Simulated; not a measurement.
## Where B_Al puts its levels in the gap of AlN (P6_3mc)

Aim: at which Fermi levels does B_Al in AlN (P6_3mc) change its charge? The model is a cell of 72 host atoms with 1 Al taken out and 1 B put in.

Calculated with an electronic-structure code; place-levels on r2SCAN runs: charge-transition levels and formation energies with image-charge correction and potential alignment at the atomic sites; PAW set soft_1.

### Step 1. Starting point

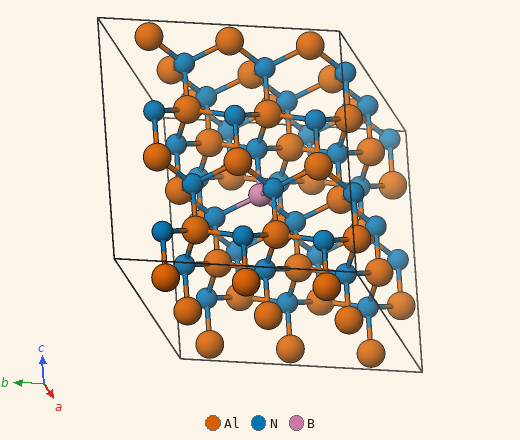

The cell as given, from a free direction (aluminium orange, nitrogen blue, boron pink). Some periodic images of atoms are drawn too.

The cell holds 72 atoms: 35 Al, 36 N and 1 B. Its edges and angles: a = 9.320 Å, b = 9.320 Å, c = 9.956 Å, α = 90.0°, β = 90.0°, γ = 120.0°. It derives from AlN (space group P6_3mc). Nearest the centre at fractional (0.444, 0.556, 0.500): B34 at 0.00 Å, N11 at 1.89 Å, N43 at 1.89 Å, N35 at 1.89 Å, N40 at 1.90 Å, Al9 at 3.07 Å, Al13 at 3.07 Å, Al41 at 3.07 Å.

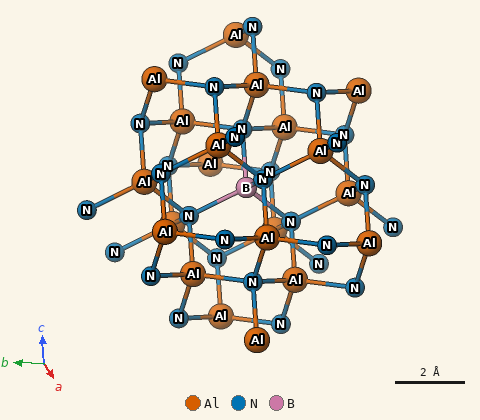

The atoms within 5 Å of the centre.

As a file:

```xyz
72
Lattice="9.3196 0.0000 0.0000 -4.6598 8.0710 0.0000 0.0000 0.0000 9.9565" Properties=species:S:1:pos:R:3 pbc="T T T"
Al    1.5533    0.8968    2.4852
Al    0.0000    1.7936    4.9743
N     1.5533    0.8968    4.3848
N     0.0000    1.7936    1.8957
Al    1.5533    0.8968    7.4634
Al    0.0000    1.7936    9.9525
N     1.5533    0.8968    9.3631
N     0.0000    1.7936    6.8739
Al    0.0000    3.5871    2.4852
Al   -1.5533    4.4839    4.9743
N     0.0000    3.5871    4.3848
N    -1.5533    4.4839    1.8957
Al    0.0000    3.5871    7.4634
Al   -1.5533    4.4839    9.9525
N     0.0000    3.5871    9.3631
N    -1.5533    4.4839    6.8739
Al   -1.5533    6.2774    2.4852
Al   -3.1065    7.1742    4.9743
N    -1.5533    6.2774    4.3848
N    -3.1065    7.1742    1.8957
Al   -1.5533    6.2774    7.4634
Al   -3.1065    7.1742    9.9525
N    -1.5533    6.2774    9.3631
N    -3.1065    7.1742    6.8739
Al    4.6598    0.8968    2.4852
Al    3.1065    1.7936    4.9743
N     4.6598    0.8968    4.3848
N     3.1065    1.7936    1.8957
Al    4.6598    0.8968    7.4634
Al    3.1065    1.7936    9.9525
N     4.6598    0.8968    9.3631
N     3.1065    1.7936    6.8739
Al    3.1065    3.5871    2.4852
B     1.5533    4.4839    4.9743
N     3.1065    3.5871    4.3848
N     1.5533    4.4839    1.8957
Al    3.1065    3.5871    7.4634
Al    1.5533    4.4839    9.9525
N     3.1065    3.5871    9.3631
N     1.5533    4.4839    6.8739
Al    1.5533    6.2774    2.4852
Al    0.0000    7.1742    4.9743
N     1.5533    6.2774    4.3848
N     0.0000    7.1742    1.8957
Al    1.5533    6.2774    7.4634
Al    0.0000    7.1742    9.9525
N     1.5533    6.2774    9.3631
N     0.0000    7.1742    6.8739
Al    7.7663    0.8968    2.4852
Al    6.2130    1.7936    4.9743
N     7.7663    0.8968    4.3848
N     6.2130    1.7936    1.8957
Al    7.7663    0.8968    7.4634
Al    6.2130    1.7936    9.9525
N     7.7663    0.8968    9.3631
N     6.2130    1.7936    6.8739
Al    6.2130    3.5871    2.4852
Al    4.6598    4.4839    4.9743
N     6.2130    3.5871    4.3848
N     4.6598    4.4839    1.8957
Al    6.2130    3.5871    7.4634
Al    4.6598    4.4839    9.9525
N     6.2130    3.5871    9.3631
N     4.6598    4.4839    6.8739
Al    4.6598    6.2774    2.4852
Al    3.1065    7.1742    4.9743
N     4.6598    6.2774    4.3848
N     3.1065    7.1742    1.8957
Al    4.6598    6.2774    7.4634
Al    3.1065    7.1742    9.9525
N     4.6598    6.2774    9.3631
N     3.1065    7.1742    6.8739
```

The host's dielectric constants go in as inputs: (4.49, 4.49, 4.72) for the electrons alone, (8.15, 8.15, 9.65) with the ions, computed on the host (DFPT, PBEsol, on the r2SCAN cell), and a cell off the functional's own equilibrium shifts the ionic part.

The cell's shortest repeat is 9.3 Å.

### Step 2. The runs of each charge state

Levels follow from differences of total energies between charge states, each relaxed by itself.

Random displacements of about 0.05 Å break the site symmetry at the start, so that the relaxation can reach a distorted minimum if there is one. Forces are taken at one point at (¼, ¼, ¼). The cell holds 1 electron more than the neutral one, with a uniform background that keeps it neutral on the whole. The electron count is odd, so at least one spin is unpaired; this run locks the moment at 1 μB.

The sampling was tested on the host first: at the k-points planned (1x1x1 shifted 0.25 0.25 0.25) its energy lies -0.014 eV an atom from the dense-mesh value, under the bound of 0.02 eV set for this test; that bounds the host's error, not the defect's.

One state's input; the others differ in charge, spin, start and seed, and in occupations where the table says so.

File qm1_M1.relax/input.yaml:

```yaml
crystal:
  lattice:
    - [9.31956554, 9.0e-08, 0.0]
    - [-4.65978284, 8.07098046, 0.0]
    - [0.0, 0.0, 9.95647772]
  atoms:
    - { symbol: Al, position: [0.22222222, 0.11111111, 0.24960167] }
    - { symbol: Al, position: [0.11111111, 0.22222222, 0.49960167] }
    - { symbol: "N", position: [0.22222222, 0.11111111, 0.44039833] }
    - { symbol: "N", position: [0.11111111, 0.22222222, 0.19039833] }
    - { symbol: Al, position: [0.22222222, 0.11111111, 0.74960167] }
    - { symbol: Al, position: [0.11111111, 0.22222222, 0.99960167] }
    - { symbol: "N", position: [0.22222222, 0.11111111, 0.94039833] }
    - { symbol: "N", position: [0.11111111, 0.22222222, 0.69039833] }
    - { symbol: Al, position: [0.22222222, 0.44444444, 0.24960167] }
    - { symbol: Al, position: [0.11111111, 0.55555556, 0.49960167] }
    - { symbol: "N", position: [0.22222222, 0.44444444, 0.44039833] }
    - { symbol: "N", position: [0.11111111, 0.55555556, 0.19039833] }
    - { symbol: Al, position: [0.22222222, 0.44444444, 0.74960167] }
    - { symbol: Al, position: [0.11111111, 0.55555556, 0.99960167] }
    - { symbol: "N", position: [0.22222222, 0.44444444, 0.94039833] }
    - { symbol: "N", position: [0.11111111, 0.55555556, 0.69039833] }
    - { symbol: Al, position: [0.22222222, 0.77777778, 0.24960167] }
    - { symbol: Al, position: [0.11111111, 0.88888889, 0.49960167] }
    - { symbol: "N", position: [0.22222222, 0.77777778, 0.44039833] }
    - { symbol: "N", position: [0.11111111, 0.88888889, 0.19039833] }
    - { symbol: Al, position: [0.22222222, 0.77777778, 0.74960167] }
    - { symbol: Al, position: [0.11111111, 0.88888889, 0.99960167] }
    - { symbol: "N", position: [0.22222222, 0.77777778, 0.94039833] }
    - { symbol: "N", position: [0.11111111, 0.88888889, 0.69039833] }
    - { symbol: Al, position: [0.55555556, 0.11111111, 0.24960167] }
    - { symbol: Al, position: [0.44444444, 0.22222222, 0.49960167] }
    - { symbol: "N", position: [0.55555556, 0.11111111, 0.44039833] }
    - { symbol: "N", position: [0.44444444, 0.22222222, 0.19039833] }
    - { symbol: Al, position: [0.55555556, 0.11111111, 0.74960167] }
    - { symbol: Al, position: [0.44444444, 0.22222222, 0.99960167] }
    - { symbol: "N", position: [0.55555556, 0.11111111, 0.94039833] }
    - { symbol: "N", position: [0.44444444, 0.22222222, 0.69039833] }
    - { symbol: Al, position: [0.55555556, 0.44444444, 0.24960167] }
    - { symbol: B, position: [0.44444444, 0.55555556, 0.49960167] }
    - { symbol: "N", position: [0.55555556, 0.44444444, 0.44039833] }
    - { symbol: "N", position: [0.44444444, 0.55555556, 0.19039833] }
    - { symbol: Al, position: [0.55555556, 0.44444444, 0.74960167] }
    - { symbol: Al, position: [0.44444444, 0.55555556, 0.99960167] }
    - { symbol: "N", position: [0.55555556, 0.44444444, 0.94039833] }
    - { symbol: "N", position: [0.44444444, 0.55555556, 0.69039833] }
    - { symbol: Al, position: [0.55555556, 0.77777778, 0.24960167] }
    - { symbol: Al, position: [0.44444444, 0.88888889, 0.49960167] }
    - { symbol: "N", position: [0.55555556, 0.77777778, 0.44039833] }
    - { symbol: "N", position: [0.44444444, 0.88888889, 0.19039833] }
    - { symbol: Al, position: [0.55555556, 0.77777778, 0.74960167] }
    - { symbol: Al, position: [0.44444444, 0.88888889, 0.99960167] }
    - { symbol: "N", position: [0.55555556, 0.77777778, 0.94039833] }
    - { symbol: "N", position: [0.44444444, 0.88888889, 0.69039833] }
    - { symbol: Al, position: [0.88888889, 0.11111111, 0.24960167] }
    - { symbol: Al, position: [0.77777778, 0.22222222, 0.49960167] }
    - { symbol: "N", position: [0.88888889, 0.11111111, 0.44039833] }
    - { symbol: "N", position: [0.77777778, 0.22222222, 0.19039833] }
    - { symbol: Al, position: [0.88888889, 0.11111111, 0.74960167] }
    - { symbol: Al, position: [0.77777778, 0.22222222, 0.99960167] }
    - { symbol: "N", position: [0.88888889, 0.11111111, 0.94039833] }
    - { symbol: "N", position: [0.77777778, 0.22222222, 0.69039833] }
    - { symbol: Al, position: [0.88888889, 0.44444444, 0.24960167] }
    - { symbol: Al, position: [0.77777778, 0.55555556, 0.49960167] }
    - { symbol: "N", position: [0.88888889, 0.44444444, 0.44039833] }
    - { symbol: "N", position: [0.77777778, 0.55555556, 0.19039833] }
    - { symbol: Al, position: [0.88888889, 0.44444444, 0.74960167] }
    - { symbol: Al, position: [0.77777778, 0.55555556, 0.99960167] }
    - { symbol: "N", position: [0.88888889, 0.44444444, 0.94039833] }
    - { symbol: "N", position: [0.77777778, 0.55555556, 0.69039833] }
    - { symbol: Al, position: [0.88888889, 0.77777778, 0.24960167] }
    - { symbol: Al, position: [0.77777778, 0.88888889, 0.49960167] }
    - { symbol: "N", position: [0.88888889, 0.77777778, 0.44039833] }
    - { symbol: "N", position: [0.77777778, 0.88888889, 0.19039833] }
    - { symbol: Al, position: [0.88888889, 0.77777778, 0.74960167] }
    - { symbol: Al, position: [0.77777778, 0.88888889, 0.99960167] }
    - { symbol: "N", position: [0.88888889, 0.77777778, 0.94039833] }
    - { symbol: "N", position: [0.77777778, 0.88888889, 0.69039833] }
  host:
    repeats: [3, 3, 2]
    atoms:
      - { symbol: Al, position: [0.66666667, 0.33333333, 0.49920333] }
      - { symbol: Al, position: [0.33333333, 0.66666667, 0.99920333] }
      - { symbol: "N", position: [0.66666667, 0.33333333, 0.88079667] }
      - { symbol: "N", position: [0.33333333, 0.66666667, 0.38079667] }
total_charge: -1
basis:
  ecutwfc: 500
  xc_grid: 2
hamiltonian:
  xc: r2scan
  pseudopotentials: { kind: paw, paw: { folder: soft_1 } }
kpoints:
  mp_grid: { grid: [1, 1, 1], shift: [0.25, 0.25, 0.25] }
magnetization:
  spin_polarized: true
  initial_magnetization: 1
  spin_locking: { lock_magnetization: hard }
scf:
  occupations: { method: fixed }
  max_iter: 100
output:
  forces: true
  charged_corrections:
    epsilon: [4.49, 4.49, 4.72]
    static_epsilon: [8.15, 8.15, 9.65]
    defect_position: [0.444444, 0.555556, 0.499602]
relax:
  f_tol: 0.02
  max_steps: 80
  random_displacement: { amplitude: 0.05, seed: 2510 }
checkpoint:
  write: "../qm1_M1.relax.run"
  compress: false
  write_wavefunctions: true
  write_every: 100000
```

The run is started by

```bash
$ dft run input.yaml --threads 4 --pin off --max-ram 7536MiB --backend cpu --events-out ev --progress --plain --runs-dir out
```

The relaxed structure is kept and the sampling changed to a 2×2×2 shifted mesh.

The run of this state that the levels use, under r2SCAN:

File qm1_M1.point/input.yaml:

```yaml
crystal:
  checkpoint: "../qm1_M1.relax.run"
  host: checkpoint
total_charge: -1
basis:
  ecutwfc: 500
  xc_grid: 2
hamiltonian:
  xc: r2scan
  pseudopotentials: { kind: paw, paw: { folder: soft_1 } }
kpoints:
  mp_grid: { grid: [2, 2, 2], shift: [0.5, 0.5, 0.5] }
magnetization:
  spin_polarized: true
  initial_magnetization: 1
  spin_locking: { lock_magnetization: hard }
scf:
  occupations: { method: fermi_dirac, width: 0.01 }
  max_iter: 100
output:
  forces: true
  eigenvalues: true
  charged_corrections:
    epsilon: [4.49, 4.49, 4.72]
    static_epsilon: [8.15, 8.15, 9.65]
    defect_position: [0.444444, 0.555556, 0.499602]
  eigenstates: { localisation: true }
  populations: true
  efg: {}
  band_densities: [{ bands: [v1, v1] }, { bands: [c1, c1] }]
  write_density: true
  write_potential: true
  volumetric_format: npy
checkpoint:
  read: "../qm1_M1.relax.run"
  write: "../qm1_M1.point.run"
  compress: false
  write_wavefunctions: false
  write_every: 100000
```

Relaxations under r2SCAN at one point at (¼, ¼, ¼); times on 4 threads of Arm Neoverse V1, shared host:

```csv
charge,moment (μB),occupations,outcome,steps,largest displacement against the far atoms (Å),time
−1,1,fixed,converged,9,0.32,4.9 min
0,0,fixed,converged,6,0.21,86 s
+1,1,fixed,converged,7,0.22,4.2 min
```

Single points under r2SCAN at a 2×2×2 shifted mesh; times on 4 threads of Arm Neoverse V1, shared host:

```csv
charge,moment (μB),occupations,outcome,time
−1,1,fermi-dirac,converged,3.9 min
0,0,fermi-dirac,converged,85 s
+1,1,fermi-dirac,converged,3.7 min
```

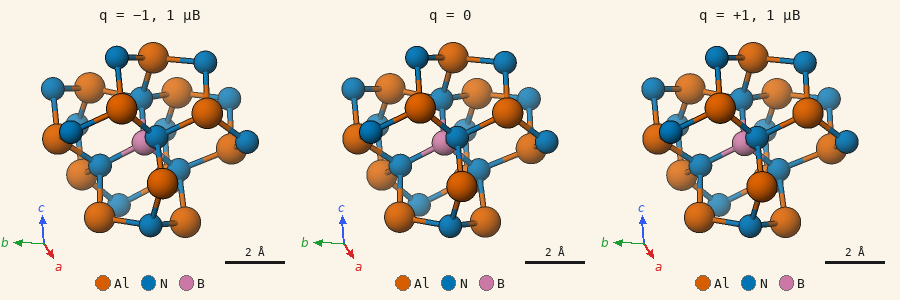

The structures near the centre after relaxation with r2SCAN, by charge.

Distances (Å) from B34 to the nearest atoms after relaxation with r2SCAN:

```csv
charge,moment (μB),1.,2.,3.,4.,5.,6.
−1,1,N 1.60,N 1.67,N 1.69,N 1.70,Al 2.95,Al 2.98
0,0,N 1.65,N 1.69,N 1.70,N 1.70,Al 2.97,Al 2.97
+1,1,N 1.67,N 1.68,N 1.68,N 1.69,Al 2.99,Al 2.99
```

[end of part 1 of 2]

[Logs are printed without paths, hosts, clocks, repeated set-up lines and the standing remarks that a program may print on its own settings, such as how far it seeks lower states.]

[Hosts, paths, dates, database ids (printed as entryN), source tags and the programs' standing remarks are cut or masked in the printed files.]

[Where a table of states has a column of steps, it counts the stored structures, which are thinned; the runs took as many ionic steps or more.]

[A defect's name tells the site on which it was built; relaxed atoms can leave that site.]

[For some hosts the program warned that the k-mesh of the response run may be too coarse for force constants and the static dielectric constant; such warnings are not shown here.]
